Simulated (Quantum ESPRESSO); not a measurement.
# BaLiF₃: infrared lines

BaLiF₃, cubic, space group Pm3̄m (No. 221), a = 3.892 Å. Zone-centre modes computed with LDA in Quantum ESPRESSO (a plane-wave cutoff of 1143 eV and 8 × 8 × 8 k-points), at the computed lattice constants. Each line is drawn with a width of 12 cm⁻¹, chosen for the plot; the lines are those of transverse modes, and the longitudinal ones of polar modes lie higher.

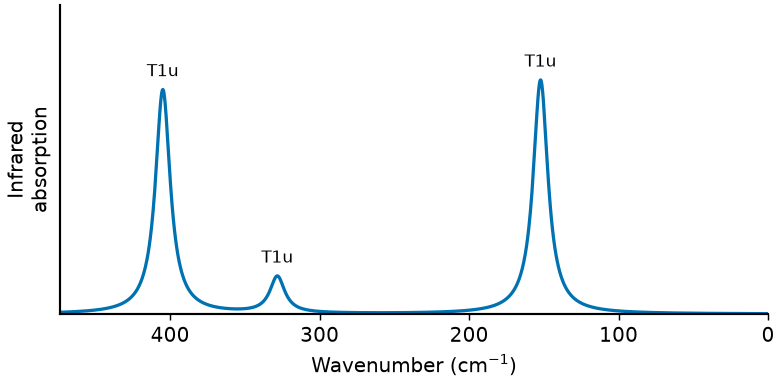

**At which wavenumber is the strongest infrared line?** 152.2 cm⁻¹.

**How many lines does the infrared spectrum show, counting those above 3 % of the strongest?** Three, although there are 12 optical modes at the zone centre.

| frequency (cm⁻¹) | modes | symmetry | infrared (strongest = 100) |
| --- | --- | --- | --- |
| 152.2 | 3 | T1u | 100 |
| 203.8 | 3 | T2u | 0 |
| 328.3 | 3 | T1u | 16 |
| 404.9 | 3 | T1u | 96 |

The run says nothing on whether this crystal structure is the stable one.

Wall times in the study that this comes from, which may hold more runs than are used here (LDA, BaLiF3, 5 atoms, k-mesh 8×8×8, cutoff 84 Ry), on shared hosts:

| program | run | hardware | wall time |
| --- | --- | --- | --- |
| Quantum ESPRESSO's pw.x | SCF | 4 MPI ranks of Arm Neoverse V2 | 17 s |
| Quantum ESPRESSO's ph.x | phonons by linear response | 4 MPI ranks of Arm Neoverse V2 | 23 min |
| Quantum ESPRESSO's dynmat.x | zone-centre modes, IR and Raman | 1 thread of Arm Neoverse V2 | 0.47 s |

Each time is that of one step. Some steps read the files of earlier runs, which need not all be listed here.

[This study's Quantum ESPRESSO runs used a patched development version (8.0dev).]
